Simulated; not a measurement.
# Infrared and Raman lines of LiCl

LiCl, hexagonal, space group P6₃mc (No. 186), a = 3.798 Å and c = 6.038 Å. Zone-centre modes computed with LDA by linear response (a plane-wave cutoff of 898 eV and 6 × 6 × 4 k-points). Each line is drawn with a width of 6 cm⁻¹, chosen for the plot; the lines are those of transverse modes, and the longitudinal ones of polar modes lie higher.

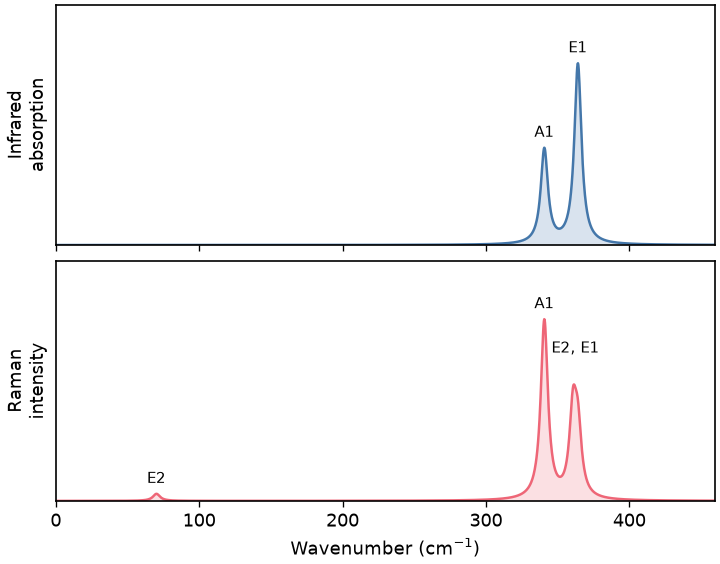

Of the 12 modes at the zone centre three are acoustic. The other 9 lie at six frequencies. The strongest infrared line is the E1 one at 364.1 cm⁻¹. In the Raman spectrum the A1 mode at 340.7 cm⁻¹ stands out. The crystal lacks a centre of inversion, which lets modes appear in both spectra: 341 and 364 cm⁻¹. The modes at 191 and 393 cm⁻¹ have next to no strength in either spectrum.

LiCl normally takes another structure (Fm3̄m).

The run (DFPT phonons and Raman tensors, LDA, LiCl, 4 atoms, k-mesh 6×6×4, cutoff 898 eV) took 47 s on 8 threads of Arm Neoverse V2, shared host.
